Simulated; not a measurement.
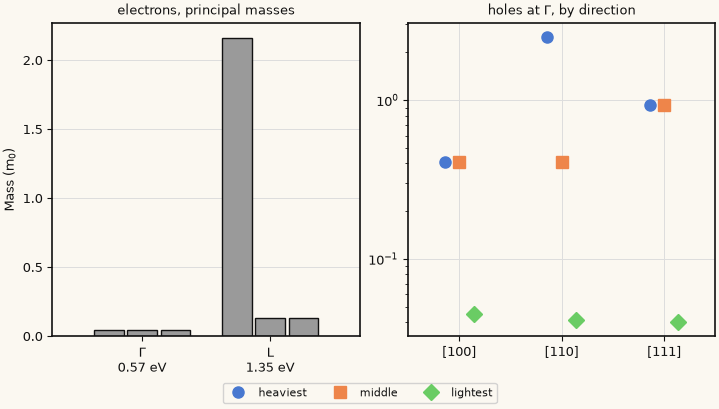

Effective masses at the band extrema of zincblende InP, space group F-43m, 2 atoms in the primitive cell, in a cell relaxed beforehand (cubic a = 5.827 Å), in units of the free-electron mass, from finite differences of the levels. Left, the three principal masses of each conduction valley, with its energy above the valence top; right, the masses of the bands that meet at the valence top.

Method: LDA, all-electron LAPW, no spin polarisation, no spin-orbit coupling, 8×8×8 k mesh.

What are the masses of the lowest valley?

It lies at Γ, 0.57 eV above the valence top, and is isotropic with m* = 0.0453.

How do the hole masses depend on direction?

Along [100] 0.412, 0.412 and 0.0451; along [110] 2.5, 0.412 and 0.0413; along [111] 0.929, 0.929 and 0.0402.

```csv
valley,energy (eV),valleys,m1,m2,m3
Γ,0.57,1,0.0453,0.0453,0.0453
L,1.35,4,2.16,0.133,0.133
```

Spin-orbit coupling is left out, which matters for In. LDA, GGA and most meta-GGA functionals understate gaps. Without spin-orbit coupling the bands that meet at the top aren't the heavy and light holes of experiment. An understated gap makes light masses too light.

A run of the calculation behind this (2 atoms in its input) took 15 s of wall time on one thread of Arm Neoverse V1, with a peak memory of 0.27 GiB. Launch command: `dft run input.yaml --threads 1 --pin off --max-ram 3072MiB --backend cpu --events-out ev --progress --plain --runs-dir out`. The host was shared with other jobs. The program was a development build.
